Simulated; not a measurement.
# Single-point calculation of C3N4

The run: single-point calculation of C3N4 (7 atoms in the cell). Method and program: DFT PBE+D3(BJ), scalar-relativistic, plane waves, PAW, no spin polarisation.

The structure derives from a Materials Project entry.

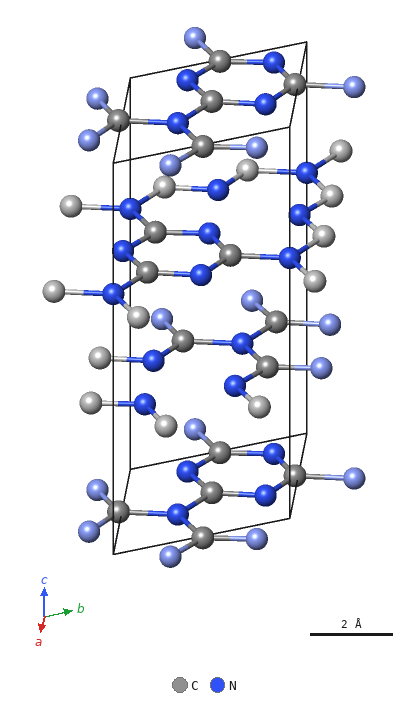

*The input geometry (ball-and-stick view of the cell 3 times as large as that of the calculation, set on its symmetry axes, seen at an oblique angle; neighbours outside the cell are drawn fainter).*

## Input
```yaml
crystal:
  lattice:
    - [2.3922169139, 1.3811470792, 3.5688932122]
    - [-2.3922169139, 1.3811470792, 3.5688932122]
    - [0.0, -2.7622941584, 3.5688932122]
  atoms:
    - { symbol: C, position: [0.490067, 0.490067, 0.019328] }
    - { symbol: C, position: [0.490067, 0.019328, 0.490067] }
    - { symbol: C, position: [0.019328, 0.490067, 0.490067] }
    - { symbol: "N", position: [0.659702, 0.170115, 0.170115] }
    - { symbol: "N", position: [0.170115, 0.170115, 0.659702] }
    - { symbol: "N", position: [0.665605, 0.665605, 0.665605] }
    - { symbol: "N", position: [0.170115, 0.659702, 0.170115] }
basis:
  ecutwfc: 420
kpoints:
  mp_grid: { grid: [6, 6, 6] }
hamiltonian:
  xc: pbe
  dispersion: d3bj
scf:
  occupations: { method: gaussian, width: 0.1 }
output:
  forces: true
  stress: true
  eigenvalues: true
```

Hardware: 2 threads of Arm Neoverse V1, 24 GiB of memory available, shared host.

Run as:
```bash
dft run input.yaml --threads 2 --pin off --max-ram 5120MiB --backend cpu --events-out ev --progress --plain --runs-dir out
```

## The program's output
```
Engine: dft, aarch64-unknown-linux-gnu
Pseudopotentials: kind: paw
Pseudopotential: C, paw, valence charge 4, recommended cutoff 420 eV (normal), C.paw
Pseudopotential: N, paw, valence charge 5, recommended cutoff 420 eV (normal), N.paw
Functional definition: PBE
  parameter kappa = 0.804
  parameter beta = 0.06672455060314922
  exchange = pbe_x(kappa = kappa, mu = beta*pi^2/3)
  correlation = pbe_c(beta = beta)
Crystal: 7 atoms, lattice volume = 70.750 Å³
Basis set: ecut = 420 eV, 1361 PW (Γ), exchange–correlation on 64×64×64 points (8 copies of the dense FFT grid, shifted against one another)
Bands: 23, of which v1, the nominal top of the filled ones, is band 16 counted from 1 (15 counted from 0)
Symmetry: 6 space group operations
Space group: R3m (ITA 160), of the structure as read, at distance tolerance 4.1e-5 Å
k-points: 32 of 216 (time reversal used)
Non-local potential: C, projectors of the file, l = 0: 2, l = 1: 2, l = 2: 1
Non-local potential: N, projectors of the file, l = 0: 2, l = 1: 2, l = 2: 1
PAW form: soft (Blöchl's): semilocal exchange-correlation on the pseudo side does not see the compensation charge
PAW one-centre angular grid: C, 110 points (default); XC on 64 Gauss nodes
PAW one-centre angular grid: N, 110 points (default); XC on 64 Gauss nodes
Initial density: superposition of atomic densities (neutral atoms: chi_scale 0, normalization atom), corrected by the library's trained network
Initial wavefunctions: pseudopotential atomic-orbital guess
Functional: x = pbe(κ = 0.804, μ = 0.2195149727645171), c = pbe(β = 0.06672455060314922)
SCF iter   1: F=—  HF=-2287.129646 eV  |F-HF|=—  |Δ(HF+E_count)|=         —  Δρ=1.60e-2  dr2=1.83e-1  ethr=1.77e-3  ⟨swp⟩=5.1  Hψ=3457  notcnv=0  defer=9
preconditioner: auto → none  [insulator: Δε(μ)=1.710 eV  Ē_g=15.862 eV  σ=0.100 eV  W_gap=1.00  n_scr=14 (ndim 8)  ℏωp=25.0 eV  f_vac=0.148  D(μ)=0.00/eV (n_scr^D=0)  ε∞_Penn≈3.5]
SCF iter   2: F=—  HF=-2287.101394 eV  |F-HF|=—  |Δ(HF+E_count)|=   2.83e-2  Δρ=1.41e-2  dr2=1.02e-1  ethr=5.71e-4  ⟨swp⟩=2.0  Hψ=1464  notcnv=0  defer=65
SCF iter   3: F=—  HF=-2287.079829 eV  |F-HF|=—  |Δ(HF+E_count)|=   2.16e-2  Δρ=4.86e-3  dr2=7.25e-3  ethr=3.19e-4  ⟨swp⟩=2.1  Hψ=1208  notcnv=0  defer=33
automatic band count: iteration 3 solves 22 bands in place of 23: the levels show a gap, and the empty bands left out lie too high to hold charge; the band table lists the bands solved (type scf.n_extra_bands for more)
SCF iter   4: F=—  HF=-2287.078654 eV  |F-HF|=—  |Δ(HF+E_count)|=   1.17e-3  Δρ=9.37e-4  dr2=1.69e-4  ethr=2.27e-5  ⟨swp⟩=3.0  Hψ=1271  notcnv=0  defer=33
SCF iter   5: F=—  HF=-2287.078713 eV  |F-HF|=—  |Δ(HF+E_count)|=   5.89e-5  Δρ=2.13e-4  dr2=1.11e-5  ethr=5.29e-7  ⟨swp⟩=2.0  Hψ=1089  notcnv=0  defer=33
SCF iter   6: F=—  HF=-2287.078721 eV  |F-HF|=—  |Δ(HF+E_count)|=   7.19e-6  Δρ=7.74e-5  dr2=3.17e-6  ethr=3.47e-8  ⟨swp⟩=2.0  Hψ=1168  notcnv=0  defer=33
SCF iter   7: F=-2287.078720 eV  HF=-2287.078720 eV  |F-HF|=7.30e-8  |Δ(HF+E_count)|=   4.72e-7  Δρ=1.70e-5  dr2=7.85e-8  ethr=3.13e-10  ⟨swp⟩=7.9  Hψ=3860  notcnv=0
SCF 1 converged in 7 iterations: F = -2287.078720 eV  dr2 = 7.85e-8
  greatest PAW one-centre occupation: 0.813 electrons in one spin orbital (limit 2), on the N atom at site 6 (counted from 0), in its partial waves of l = 0
```

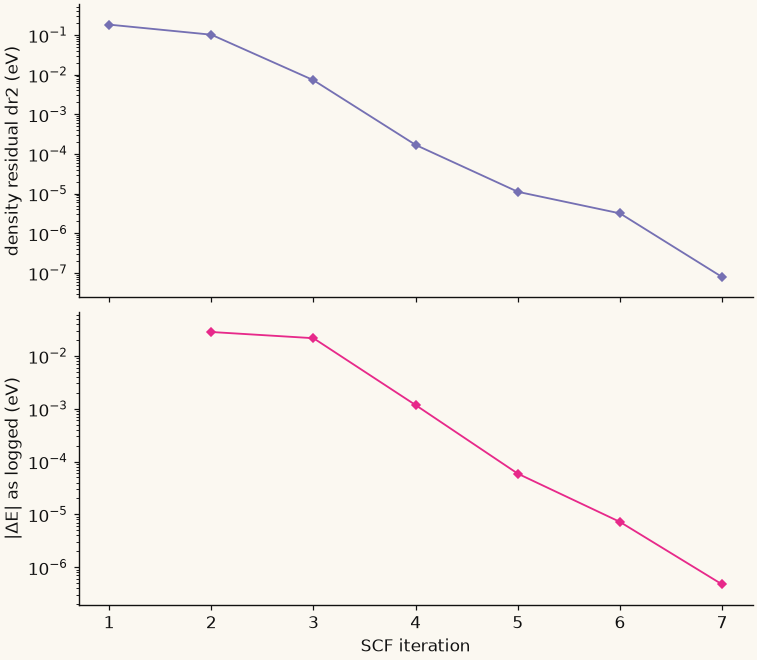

*Convergence of the self-consistent field: density residual dr2 and size of the energy change against the SCF iteration.*

The residual falls at every step.

```
SCF converged after 7 iterations
Free energy (F): -2287.078720 eV
Harris-Foulkes:  -2287.078720 eV  (|F-HF|=7.30e-8)
Internal energy: -2287.078720 eV  (E = F + TS)
E sigma→0 (E₀):  -2287.078720 eV
Fermi energy:    5.810526 eV
--- Per-component energies (eV) ---
  E_band       = -148.963128
  E_kinetic    = 796.364081
  E_local      = -1834.238667  (includes V_loc(G=0)·N_el)
  E_nonlocal   = 264.920417
  E_hartree    = 599.731219
  E_xc         = -379.548502
  E_vxc        = -477.366553  (∫ρ·V_xc dr)
  E_paw        = -808.205979  (= ΣΔE_a)
  E_vpaw       = -98.102653  (= ΣTr[D̂ρ^β])
  E_aug_tail   = 0.000426  (compensation charges beyond the density's cutoff)
  E_ewald      = -925.281400
  E_disp       = -0.820315  (pairwise vdW)
  E_smearing   = -0.000000  (= −TS)
  E_closure    = 0.000000  (closes the sum)
  Σ components = -2287.078720   (vs F -2287.078720, Δ=0.00e0)
--- Forces (eV/Å), atoms counted from 1 ---
  atom   1  C      0.00000000     0.02906372     0.00075679
  atom   2  C      0.02516992    -0.01453186     0.00075679
  atom   3  C     -0.02516992    -0.01453186     0.00075679
  atom   4  N     -0.02784475    -0.01607618    -0.00952929
  atom   5  N      0.00000000     0.03215235    -0.00952929
  atom   6  N      0.00000000     0.00000000     0.02633387
  atom   7  N      0.02784475    -0.01607618    -0.00952929
  max |Σ_I F_I| component: 1.64e-5 eV/Å
--- Stress (GPa, compression-positive) ---
       -1.351717       0.000000      -0.000000
       -0.000000      -1.351717       0.000000
       -0.000000       0.000000      -1.584261
  P = ⅓ Tr σ = -1.4292 GPa (-14.292 kbar)
--- Band table (eV; the first three rows and the last of 32) ---
  k-point 0: bands = ["-17.4450", "-13.1239", "-12.8576", "-12.8576", "-9.2657", "-9.2657", "-3.8603", "-2.7557", "-1.7024", "-1.6351", "-1.6351", "1.2802", "1.2802", "2.2922", "5.0882", "5.0882", "6.5283", "6.5283", "9.0935", "11.2439", "11.7862", "11.7967"]
  k-point 1: bands = ["-17.3104", "-13.9198", "-12.9446", "-12.4775", "-8.9741", "-8.6882", "-4.0752", "-2.6383", "-2.3249", "-1.7893", "-1.2430", "0.6002", "1.1742", "2.5853", "4.5405", "4.9800", "6.7888", "7.0231", "9.4218", "11.5000", "11.8747", "12.1954"]
  k-point 2: bands = ["-16.9425", "-14.8902", "-13.0975", "-12.3513", "-8.3043", "-7.3025", "-4.6806", "-3.7855", "-2.2982", "-1.9960", "-0.4133", "-0.2176", "0.9829", "2.7437", "3.2025", "4.7564", "7.3189", "8.1202", "10.2881", "11.7133", "11.9038", "13.5061"]
  k-point 31: bands = ["-17.3534", "-13.1520", "-12.8889", "-12.8889", "-9.2972", "-9.2972", "-3.8448", "-3.7297", "-1.7020", "-1.6270", "-1.6270", "1.6186", "1.6186", "2.5708", "5.0630", "5.0630", "6.8698", "6.8698", "11.0189", "11.8585", "11.8585", "12.2446"]
```

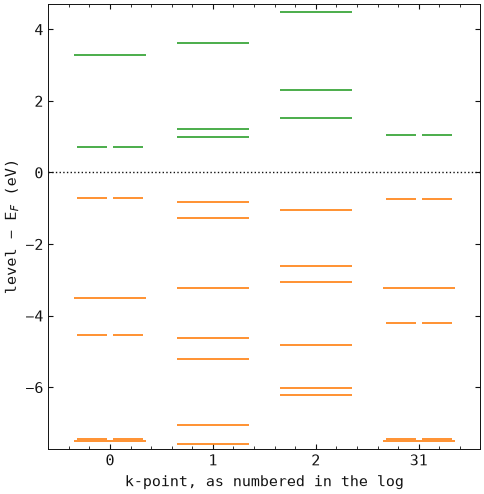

*Kohn–Sham levels near the Fermi level (dotted) at the few k-points that the log prints; levels within 0.02 eV of each other stand side by side.*

Among these points the highest filled and lowest empty levels are 1.44 eV apart, which is the gap on the mesh.

## Key numbers

| quantity | value |
| --- | --- |
| outcome | converged |
| space group (tolerance 0.01 Å) | R3m (160) |
| electrons treated | 32 |
| free energy | −2287.0787 eV |
| Fermi energy | 5.811 eV |
| gap on the k-point mesh | 1.44 eV |
| pressure | −1.43 GPa |
| largest force (length of the vector) | 0.034 eV/Å |
| wall time | 3.1 s (CPU time 6 s) |
| peak memory | 0.35 GiB |
